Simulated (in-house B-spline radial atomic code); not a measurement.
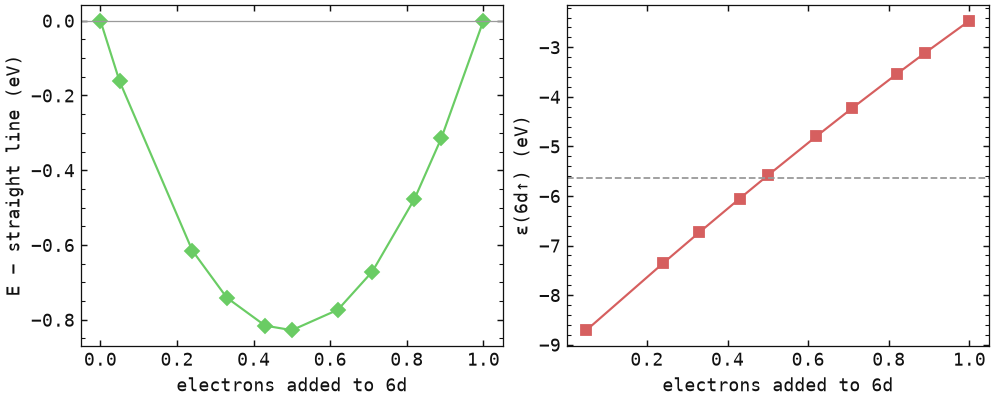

Level of theory: scalar-relativistic (spin-free one-electron X2C) revTPSS, spin-polarised, spherical fractional occupations, Fermi nucleus, basis-set limit. Computed with an in-house B-spline radial code. The occupation of the 6d shell is varied from Cm⁺ ([Rn] 5f7 7s2 (high spin)) to Cm ([Rn] 5f7 6d1 7s2 (high spin)), with spherical fractional occupations. The plot shows the total energy less the straight line between the end points, and the eigenvalue of 6d↑ (the dashed line is minus the energy to take the whole electron out).

Q: Describe the curve.

A: The curve is convex (below the straight line), with the largest deviation among the points computed, −0.83 eV, at 0.5. The end points differ by 5.64 eV, the energy to take the electron out. The eigenvalue, which is the slope of the energy (Janak's theorem), moves from −8.71 eV at 0.05 to −2.46 eV at 1; for a straight line it would stay constant, and a parabola would sag by an eighth of this change, scaled to a whole electron, 0.82 eV. Convexity is the mark of the delocalisation error, which puts fractional charges too low; for p, d and f shells the spherical spreading of the fraction adds to it.

Time and hardware: 11 timed runs behind this took 0.67 to 0.87 s of wall time each (median 0.73 s), on one thread (processor not recorded).
